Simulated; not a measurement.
# C8H18F2Sn: one molecule under many settings

Aim: run C8H18F2Sn under a spread of inputs, and see what each costs and gives.

The runs use an electronic-structure code, Gaussian basis; the settings change from run to run.

## (1) The geometry

An earlier PBE0-D4 in a triple-zeta def2 set relaxation fixed the geometry. Sn takes a core potential in def2 sets; no spin-orbit term is included.

SMILES `CC(C)[CH2][Sn]([F])([F])[CH2]C(C)C`, 29 atoms, charge 0, spin multiplicity 1.

Atoms are counted from 1 here; the program's logs count them from 0.

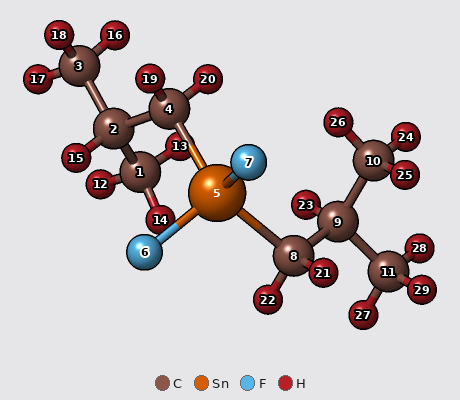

The structure; carbon brown, tin orange, fluorine blue, hydrogen red; atoms are numbered from 1 in the order of the file.

## (2) B3LYP/def2-TZVPP

This run has charge +1, multiplicity 2, atoms shaken by 0.08 Å.

in.yaml reads:

```yaml
crystal:
  periodic: [false, false, false]
  atoms:
    - {symbol: C, position_ang: [-1.124599, 1.503916, -1.435675]}
    - {symbol: C, position_ang: [0.061550, 2.279152, -1.236934]}
    - {symbol: C, position_ang: [0.603109, 2.678629, -2.695643]}
    - {symbol: C, position_ang: [1.167876, 1.408945, -0.531715]}
    - {symbol: Sn, position_ang: [0.752388, 0.741013, 1.294924]}
    - {symbol: F, position_ang: [-0.184881, 2.310086, 2.187526]}
    - {symbol: F, position_ang: [2.301425, 0.804155, 2.392978]}
    - {symbol: C, position_ang: [-0.487000, -0.832616, 1.917866]}
    - {symbol: C, position_ang: [-0.359156, -1.980235, 0.804778]}
    - {symbol: C, position_ang: [0.957247, -2.532421, 0.662790]}
    - {symbol: C, position_ang: [-1.430764, -3.136581, 1.353208]}
    - {symbol: H, position_ang: [-1.823931, 1.885502, -1.980861]}
    - {symbol: H, position_ang: [-0.942653, 0.561489, -1.947044]}
    - {symbol: H, position_ang: [-1.557109, 1.140141, -0.503381]}
    - {symbol: H, position_ang: [-0.230496, 3.015412, -0.584166]}
    - {symbol: H, position_ang: [0.836976, 1.772331, -3.308069]}
    - {symbol: H, position_ang: [-0.282349, 3.302330, -3.183915]}
    - {symbol: H, position_ang: [1.533606, 3.378253, -2.629324]}
    - {symbol: H, position_ang: [2.133985, 2.094151, -0.317771]}
    - {symbol: H, position_ang: [1.414317, 0.606773, -1.144830]}
    - {symbol: H, position_ang: [-0.179724, -1.223065, 2.832779]}
    - {symbol: H, position_ang: [-1.504135, -0.477980, 1.995969]}
    - {symbol: H, position_ang: [-0.876837, -1.672542, -0.038748]}
    - {symbol: H, position_ang: [0.983876, -3.426416, 0.179982]}
    - {symbol: H, position_ang: [1.399905, -2.849930, 1.698075]}
    - {symbol: H, position_ang: [1.735457, -1.855633, 0.395666]}
    - {symbol: H, position_ang: [-2.422182, -2.785384, 1.500819]}
    - {symbol: H, position_ang: [-1.495102, -3.899351, 0.652598]}
    - {symbol: H, position_ang: [-1.045607, -3.539734, 2.270621]}
basis:
  gaussian: {orbitals: def2-TZVPP}
total_charge: 1
magnetization: {spin_polarized: true, initial_magnetization: 1}
hamiltonian: {xc: {name: B3LYP}}
```

Run with:

```
$ dft run in.yaml --threads 11 --pin off --events-out ev --progress --plain --max-ram 174080MiB --backend cuda --devices 0, --max-vram 75GiB
```

Log:

```text
Functional definition: B3LYP
  name "B3LYP"
  cite "Stephens, Devlin, Chabalowski & Frisch, J. Phys. Chem. 98, 11623 (1994) doi:10.1021/j100096a001"
  cite "Becke, Phys. Rev. A 38, 3098 (1988) doi:10.1103/PhysRevA.38.3098"
  cite "Lee, Yang & Parr, Phys. Rev. B 37, 785 (1988) doi:10.1103/PhysRevB.37.785"
  cite "Vosko, Wilk & Nusair, Can. J. Phys. 58, 1200 (1980) doi:10.1139/p80-159"
  parameter a0 = 0.2
  parameter ax = 0.72
  parameter ac = 0.81
  exchange = (1 - a0 - ax)*slater_x + ax*b88_x + a0*exact_x
  correlation = (1 - ac)*vwn_rpa_c + ac*lyp_c
3246 factors; their error is unknown
mean field evaluation 1: about -19817.3576 eV, gradient 9.4e1 eV
mean field evaluation 2: about -19766.8437 eV, gradient 1.5e2 eV
mean field evaluation 4: about -19853.1813 eV, gradient 1.3e1 eV
mean field evaluation 8: about -19853.8917 eV, gradient 2.3e-1 eV
mean field evaluation 16: about -19853.9161 eV, gradient 5.6e-3 eV
mean field -19853.91608289 eV, -729.6179585785 hartree, gradient 4.3e-5 eV, S^2 0.755983; 0 other end points of the search recorded, 0 dependent functions left out
reference -19853.91649909 eV, -729.6179738734 hartree; 53, 52 occupied and 559, 560 virtual orbitals, 3246 factors
Total energy: -19853.91649909 eV, -729.6179738734 hartree
```

It took 4.9 s on 1 × H100 with 11 threads of AMD EPYC 7R13, shared host.

⟨S²⟩ 0.756.

## (3) r2SCAN50/def2-TZVPD

Set apart from the defaults: multiplicity 3, D4 dispersion.

in.yaml reads:

```yaml
crystal:
  periodic: [false, false, false]
  atoms:
    - {symbol: C, position_ang: [-1.160368, 1.422399, -1.468395]}
    - {symbol: C, position_ang: [0.109649, 2.250210, -1.331018]}
    - {symbol: C, position_ang: [0.592298, 2.727547, -2.694994]}
    - {symbol: C, position_ang: [1.215817, 1.470306, -0.625627]}
    - {symbol: Sn, position_ang: [0.683055, 0.846696, 1.343098]}
    - {symbol: F, position_ang: [-0.177370, 2.385859, 2.126215]}
    - {symbol: F, position_ang: [2.331272, 0.741656, 2.336145]}
    - {symbol: C, position_ang: [-0.496717, -0.832485, 1.919243]}
    - {symbol: C, position_ang: [-0.468739, -1.989986, 0.925396]}
    - {symbol: C, position_ang: [0.944355, -2.514873, 0.716927]}
    - {symbol: C, position_ang: [-1.394322, -3.106536, 1.392641]}
    - {symbol: H, position_ang: [-1.933667, 1.972299, -2.009190]}
    - {symbol: H, position_ang: [-0.964579, 0.495580, -2.017672]}
    - {symbol: H, position_ang: [-1.583730, 1.154612, -0.493992]}
    - {symbol: H, position_ang: [-0.125578, 3.132004, -0.724180]}
    - {symbol: H, position_ang: [0.831348, 1.876634, -3.340822]}
    - {symbol: H, position_ang: [-0.174313, 3.323668, -3.196774]}
    - {symbol: H, position_ang: [1.491195, 3.341681, -2.604810]}
    - {symbol: H, position_ang: [2.121376, 2.070187, -0.504204]}
    - {symbol: H, position_ang: [1.490653, 0.578471, -1.198538]}
    - {symbol: H, position_ang: [-0.112791, -1.145088, 2.895374]}
    - {symbol: H, position_ang: [-1.510659, -0.453287, 2.071689]}
    - {symbol: H, position_ang: [-0.845235, -1.628423, -0.040670]}
    - {symbol: H, position_ang: [0.955257, -3.352891, 0.016396]}
    - {symbol: H, position_ang: [1.372606, -2.860472, 1.662311]}
    - {symbol: H, position_ang: [1.618229, -1.749097, 0.317181]}
    - {symbol: H, position_ang: [-2.417925, -2.746813, 1.520564]}
    - {symbol: H, position_ang: [-1.412608, -3.930593, 0.674608]}
    - {symbol: H, position_ang: [-1.057711, -3.507162, 2.353694]}
basis:
  gaussian: {orbitals: def2-TZVPD}
magnetization: {spin_polarized: true, initial_magnetization: 2}
hamiltonian: {xc: {name: r2SCAN50}, dispersion: d4}
output: {forces: true}
```

Same command.

Log, shortened:

```text
Functional definition: r2SCAN50
  name "r2SCAN50"
  cite "Bursch, Neugebauer, Ehlert & Grimme, J. Chem. Phys. 156, 134105 (2022) doi:10.1063/5.0086040"
  cite "Furness, Kaplan, Ning, Perdew & Sun, J. Phys. Chem. Lett. 11, 8208 (2020) doi:10.1021/acs.jpclett.0c02405"
  cite "Furness, Kaplan, Ning, Perdew & Sun, J. Phys. Chem. Lett. 11, 9248 (2020) doi:10.1021/acs.jpclett.0c03077"
  parent r2scan
[...]
3730 factors; their error is unknown
[...]
mean field -19848.23128567 eV, -729.4090461341 hartree, gradient 1.2e-5 eV, S^2 2.013476; 6 other end points of the search recorded, 0 dependent functions left out
[...]
reference -19848.23131347 eV, -729.4090471555 hartree; 54, 52 occupied and 540, 542 virtual orbitals, 3730 factors
Total energy: -19848.51042164 eV, -729.4193041916 hartree
Atom 0 at    -1.160368     1.422399    -1.468395 Å, force    -0.188911    -0.101300    -0.060364 eV/Å
[...]
Atom 19 at     1.490653     0.578471    -1.198538 Å, force    -0.232756    -0.059297     0.546298 eV/Å
Atom 20 at    -0.112791    -1.145088     2.895374 Å, force     0.458728     0.422608    -0.153960 eV/Å
Atom 21 at    -1.510659    -0.453287     2.071689 Å, force     0.314493     0.416104    -0.254159 eV/Å
Atom 22 at    -0.845235    -1.628423    -0.040670 Å, force     0.086511    -0.050342     0.280170 eV/Å
Atom 23 at     0.955257    -3.352891     0.016396 Å, force    -0.071220     0.204192     0.202733 eV/Å
Atom 24 at     1.372606    -2.860472     1.662311 Å, force    -0.126778     0.094685    -0.250632 eV/Å
Atom 25 at     1.618229    -1.749097     0.317181 Å, force    -0.258692    -0.218224     0.165760 eV/Å
Atom 26 at    -2.417925    -2.746813     1.520564 Å, force     0.287804    -0.105260    -0.032861 eV/Å
Atom 27 at    -1.412608    -3.930593     0.674608 Å, force     0.089536     0.273853     0.117910 eV/Å
Atom 28 at    -1.057711    -3.507162     2.353694 Å, force    -0.103836     0.112693    -0.299261 eV/Å
Dipole moment:    -0.460109    -0.616570    -0.925683 e Å
```

Wall time 12 s (1 × H100 with 11 threads of AMD EPYC 7R13, shared host).

Largest force 5.986 eV/Å, dipole 5.78 D, ⟨S²⟩ 2.013.

## (4) B97M-V/x2c-TZVPPall

This run has unrestricted orbitals.

in.yaml: that of step 3 with these lines changed.

```diff
@@ -33,5 +33,5 @@
 basis:
-  gaussian: {orbitals: def2-TZVPD}
-magnetization: {spin_polarized: true, initial_magnetization: 2}
-hamiltonian: {xc: {name: r2SCAN50}, dispersion: d4}
+  gaussian: {orbitals: x2c-TZVPPall}
+magnetization: {spin_polarized: true, initial_magnetization: 0}
+hamiltonian: {xc: {name: B97M-V}}
 output: {forces: true}
```

Same command.

Log, shortened:

```text
Functional definition: B97M-V
  name "B97M-V"
  cite "Mardirossian & Head-Gordon, J. Chem. Phys. 142, 074111 (2015) doi:10.1063/1.4907719"
  cite "Becke, J. Chem. Phys. 107, 8554 (1997) doi:10.1063/1.475007"
  cite "Vydrov & Van Voorhis, J. Chem. Phys. 133, 244103 (2010) doi:10.1063/1.3521275"
  # Of w^i u^j: cxij and so on, Table III.
[...]
  gx(w, u) = cx00 + cx01*u + cx02*u^2 + (cx10 + cx11*u)*w
  gss(w, u) = css00 + css02*u^2 + css10*w + (css32*w^3 + css42*w^4)*u^2
  gos(w, u) = cos00 + cos01*u + cos03*u^3 + cos10*w + cos32*w^3*u^2
[...]
      + integral(e_c_pw_mod_opposite_spin*gos(b97_w_opposite, b97_u_opposite)) + vv10(b, c)
3382 factors; their error is unknown
[...]
mean field -182084.96740064 eV, -6691.4991303499 hartree, gradient 4.0e-5 eV, S^2 0.000000; 0 other end points of the search recorded, 0 dependent functions left out
[...]
Atom 19 at     1.490653     0.578471    -1.198538 Å, force    -0.027345     0.145857     0.035988 eV/Å
Atom 20 at    -0.112791    -1.145088     2.895374 Å, force    -0.084684     0.011648    -0.142432 eV/Å
Atom 21 at    -1.510659    -0.453287     2.071689 Å, force     0.149453    -0.093900    -0.005077 eV/Å
Atom 22 at    -0.845235    -1.628423    -0.040670 Å, force     0.053733    -0.044159     0.127002 eV/Å
Atom 23 at     0.955257    -3.352891     0.016396 Å, force     0.010836     0.157890     0.136122 eV/Å
Atom 24 at     1.372606    -2.860472     1.662311 Å, force    -0.080416     0.062594    -0.160337 eV/Å
Atom 25 at     1.618229    -1.749097     0.317181 Å, force    -0.107105    -0.120435     0.067966 eV/Å
Atom 26 at    -2.417925    -2.746813     1.520564 Å, force     0.199574    -0.073030    -0.017705 eV/Å
Atom 27 at    -1.412608    -3.930593     0.674608 Å, force    -0.002622     0.141430     0.140033 eV/Å
Atom 28 at    -1.057711    -3.507162     2.353694 Å, force    -0.054608     0.078280    -0.169767 eV/Å
Dipole moment:    -0.343788    -0.527470    -0.716452 e Å
```

Run time: 10 s. Hardware: 1 × H100 with 11 threads of AMD EPYC 7R13, shared host.

Largest force 0.237 eV/Å, dipole 4.58 D, ⟨S²⟩ 0.000.

## (5) CAM-B3LYP/def2-mTZVP

Options: unrestricted orbitals, a grid of angular degree 11.

in.yaml: that of step 4 with these lines changed.

```diff
@@ -33,5 +33,5 @@
 basis:
-  gaussian: {orbitals: x2c-TZVPPall}
+  gaussian: {orbitals: def2-mTZVP, final_grid: {core_spheres: 5, valence_spheres: 4, degree: 11}}
 magnetization: {spin_polarized: true, initial_magnetization: 0}
-hamiltonian: {xc: {name: B97M-V}}
+hamiltonian: {xc: {name: CAM-B3LYP}}
 output: {forces: true}
```

Launched as before.

Log, shortened:

```text
Functional definition: CAM-B3LYP
  name "CAM-B3LYP"
  cite "Yanai, Tew & Handy, Chem. Phys. Lett. 393, 51 (2004) doi:10.1016/j.cplett.2004.06.011"
  cite "Iikura, Tsuneda, Yanai & Hirao, J. Chem. Phys. 115, 3540 (2001) doi:10.1063/1.1383587"
  cite "Becke, Phys. Rev. A 38, 3098 (1988) doi:10.1103/PhysRevA.38.3098"
  cite "Lee, Yang & Parr, Phys. Rev. B 37, 785 (1988) doi:10.1103/PhysRevB.37.785"
  cite "Vosko, Wilk & Nusair, Can. J. Phys. 58, 1200 (1980) doi:10.1139/p80-159"
[...]
  # Exact exchange under (alpha + beta erf(omega r))/r, Becke's under what is left of 1/r.
[...]
2783 factors; integrals over basis functions are off by at most 1.1e-3 eV
785 factors; integrals over basis functions are off by at most 8.3e-6 eV
[...]
mean field -19855.45047811 eV, -729.6743465630 hartree, gradient 7.4e-5 eV, S^2 0.000000; 0 other end points of the search recorded, 0 dependent functions left out
[...]
Atom 19 at     1.490653     0.578471    -1.198538 Å, force    -0.018500     0.083259    -0.070750 eV/Å
Atom 20 at    -0.112791    -1.145088     2.895374 Å, force    -0.025662    -0.022242    -0.169898 eV/Å
Atom 21 at    -1.510659    -0.453287     2.071689 Å, force     0.051997    -0.088643    -0.018714 eV/Å
Atom 22 at    -0.845235    -1.628423    -0.040670 Å, force    -0.027334    -0.034529     0.127579 eV/Å
Atom 23 at     0.955257    -3.352891     0.016396 Å, force     0.020169     0.066732     0.021751 eV/Å
Atom 24 at     1.372606    -2.860472     1.662311 Å, force    -0.003861     0.023796    -0.055089 eV/Å
Atom 25 at     1.618229    -1.749097     0.317181 Å, force    -0.024371    -0.127717    -0.025105 eV/Å
Atom 26 at    -2.417925    -2.746813     1.520564 Å, force     0.056993    -0.000469    -0.035769 eV/Å
Atom 27 at    -1.412608    -3.930593     0.674608 Å, force     0.022945     0.116528     0.036728 eV/Å
Atom 28 at    -1.057711    -3.507162     2.353694 Å, force    -0.011437     0.028875    -0.091913 eV/Å
Dipole moment:    -0.369859    -0.574533    -0.771808 e Å
```

Wall time 3.9 s (1 × H100 with 11 threads of AMD EPYC 7R13, shared host).

Largest force 0.632 eV/Å, dipole 4.95 D, ⟨S²⟩ 0.000.

## (6) revPBE0/STO-3G

Set apart from the defaults: unrestricted orbitals, atoms shaken by 0.03 Å, D3(BJ) dispersion, high accuracy, the search for lower states set to off.

in.yaml reads:

```yaml
crystal:
  periodic: [false, false, false]
  atoms:
    - {symbol: C, position_ang: [-1.175324, 1.397288, -1.444310]}
    - {symbol: C, position_ang: [0.137867, 2.228935, -1.331256]}
    - {symbol: C, position_ang: [0.603695, 2.718745, -2.760884]}
    - {symbol: C, position_ang: [1.200104, 1.439196, -0.592875]}
    - {symbol: Sn, position_ang: [0.714381, 0.803728, 1.342701]}
    - {symbol: F, position_ang: [-0.189556, 2.338271, 2.110784]}
    - {symbol: F, position_ang: [2.379401, 0.704709, 2.398448]}
    - {symbol: C, position_ang: [-0.477334, -0.805402, 1.938513]}
    - {symbol: C, position_ang: [-0.475970, -2.023340, 0.913670]}
    - {symbol: C, position_ang: [0.977098, -2.543702, 0.714269]}
    - {symbol: C, position_ang: [-1.348477, -3.153371, 1.376039]}
    - {symbol: H, position_ang: [-1.951340, 2.001417, -1.994147]}
    - {symbol: H, position_ang: [-0.992473, 0.440229, -2.005774]}
    - {symbol: H, position_ang: [-1.546694, 1.225363, -0.496848]}
    - {symbol: H, position_ang: [-0.122106, 3.118224, -0.699552]}
    - {symbol: H, position_ang: [0.828653, 1.921825, -3.315976]}
    - {symbol: H, position_ang: [-0.143472, 3.363125, -3.201053]}
    - {symbol: H, position_ang: [1.476583, 3.318516, -2.622702]}
    - {symbol: H, position_ang: [2.128644, 2.083916, -0.518181]}
    - {symbol: H, position_ang: [1.491406, 0.557769, -1.192046]}
    - {symbol: H, position_ang: [-0.052562, -1.123872, 2.967087]}
    - {symbol: H, position_ang: [-1.564115, -0.432210, 2.022386]}
    - {symbol: H, position_ang: [-0.809427, -1.670787, -0.046197]}
    - {symbol: H, position_ang: [1.018542, -3.387044, -0.016580]}
    - {symbol: H, position_ang: [1.372684, -2.871150, 1.636372]}
    - {symbol: H, position_ang: [1.589361, -1.707115, 0.282435]}
    - {symbol: H, position_ang: [-2.447749, -2.768858, 1.483298]}
    - {symbol: H, position_ang: [-1.396799, -3.885007, 0.715574]}
    - {symbol: H, position_ang: [-1.080517, -3.492761, 2.323307]}
basis:
  gaussian: {orbitals: STO-3G}
magnetization: {spin_polarized: true, initial_magnetization: 0}
hamiltonian: {xc: {name: revPBE0}, dispersion: d3bj}
accuracy: high
scf: {lower_state_search: off}
```

Run with:

```
$ dft run in.yaml --threads 11 --pin off --events-out ev --progress --plain --max-ram 174080MiB --backend cpu
```

Log, shortened:

```text
Functional definition: revPBE0
  name "revPBE0"
  cite "Zhang & Yang, Phys. Rev. Lett. 80, 890 (1998) doi:10.1103/PhysRevLett.80.890"
  cite "Adamo & Barone, J. Chem. Phys. 110, 6158 (1999) doi:10.1063/1.478522"
  cite "Perdew, Burke & Ernzerhof, Phys. Rev. Lett. 77, 3865 (1996) doi:10.1103/PhysRevLett.77.3865"
[...]
2246 factors; integrals over basis functions are off by at most 6.4e-8 eV
[...]
mean field -176162.61687578 eV, -6473.8567628745 hartree, gradient 5.3e-8 eV, S^2 0.000000; 0 other end points of the search recorded, 0 dependent functions left out
reference -176162.61687952 eV, -6473.8567630120 hartree; 67, 67 occupied and 28, 28 virtual orbitals, 2246 factors
Total energy: -176164.25756317 eV, -6473.9170570239 hartree
Checks for a lower state left out: stability, starts, cluster_reference, orbital_swaps, neighbouring_geometries, increment
```

Wall time 2.4 s (11 threads of AMD EPYC 7R13, shared host).

⟨S²⟩ 0.000.

## (7) wB97X-V/def2-TZVP

This run has atoms shaken by 0.08 Å.

in.yaml reads:

```yaml
crystal:
  periodic: [false, false, false]
  atoms:
    - {symbol: C, position_ang: [-1.206976, 1.558198, -1.496988]}
    - {symbol: C, position_ang: [0.113397, 2.389744, -1.312619]}
    - {symbol: C, position_ang: [0.629459, 2.704928, -2.615337]}
    - {symbol: C, position_ang: [1.155553, 1.480916, -0.647222]}
    - {symbol: Sn, position_ang: [0.736212, 0.901675, 1.479930]}
    - {symbol: F, position_ang: [-0.242097, 2.348417, 2.183944]}
    - {symbol: F, position_ang: [2.206031, 0.692293, 2.189537]}
    - {symbol: C, position_ang: [-0.445824, -1.020415, 2.012645]}
    - {symbol: C, position_ang: [-0.379181, -2.009935, 0.829415]}
    - {symbol: C, position_ang: [0.875108, -2.444836, 0.722606]}
    - {symbol: C, position_ang: [-1.290338, -3.088857, 1.406002]}
    - {symbol: H, position_ang: [-1.680171, 1.966350, -2.042132]}
    - {symbol: H, position_ang: [-0.796505, 0.524372, -2.046515]}
    - {symbol: H, position_ang: [-1.539189, 1.107945, -0.440749]}
    - {symbol: H, position_ang: [-0.194443, 3.161697, -0.679973]}
    - {symbol: H, position_ang: [0.794629, 1.912366, -3.294875]}
    - {symbol: H, position_ang: [-0.122057, 3.388440, -3.179269]}
    - {symbol: H, position_ang: [1.450203, 3.303277, -2.652586]}
    - {symbol: H, position_ang: [2.126330, 2.031376, -0.300641]}
    - {symbol: H, position_ang: [1.528091, 0.440070, -1.198641]}
    - {symbol: H, position_ang: [-0.081675, -1.242582, 2.854277]}
    - {symbol: H, position_ang: [-1.707500, -0.534271, 2.093489]}
    - {symbol: H, position_ang: [-0.872722, -1.619041, 0.016613]}
    - {symbol: H, position_ang: [0.943715, -3.234298, 0.085234]}
    - {symbol: H, position_ang: [1.382568, -2.768936, 1.480360]}
    - {symbol: H, position_ang: [1.626967, -1.704132, 0.254837]}
    - {symbol: H, position_ang: [-2.351075, -2.791537, 1.533735]}
    - {symbol: H, position_ang: [-1.406573, -3.857533, 0.539000]}
    - {symbol: H, position_ang: [-1.137183, -3.472939, 2.210589]}
basis:
  gaussian: {orbitals: def2-TZVP}
hamiltonian: {xc: {name: wB97X-V}}
```

Run with:

```
$ dft run in.yaml --threads 11 --pin off --events-out ev --progress --plain --max-ram 174080MiB --backend cuda --devices 0, --max-vram 75GiB
```

Log, shortened:

```text
Functional definition: wB97X-V
  name "wB97X-V"
  cite "Mardirossian & Head-Gordon, Phys. Chem. Chem. Phys. 16, 9904 (2014) doi:10.1039/C3CP54374A"
  cite "Becke, J. Chem. Phys. 107, 8554 (1997) doi:10.1063/1.475007"
  cite "Vydrov & Van Voorhis, J. Chem. Phys. 133, 244103 (2010) doi:10.1063/1.3521275"
[...]
      + integral(e_c_pw_opposite_spin*poly(b97_u_opposite, cos0, cos1)) + vv10(b, c)
2976 factors; their error is unknown
822 factors; integrals over basis functions are off by at most 7.1e-6 eV
[...]
mean field -19849.20351232 eV, -729.4447748043 hartree, gradient 3.5e-5 eV, S^2 0.000000; 0 other end points of the search recorded, 0 dependent functions left out
reference -19849.20350884 eV, -729.4447746766 hartree; 53, 53 occupied and 415, 415 virtual orbitals, 2976 factors
Total energy: -19849.20350884 eV, -729.4447746766 hartree
```

Run time: 4.6 s. Hardware: 1 × H100 with 11 threads of AMD EPYC 7R13, shared host.

[end of part 1 of 2]
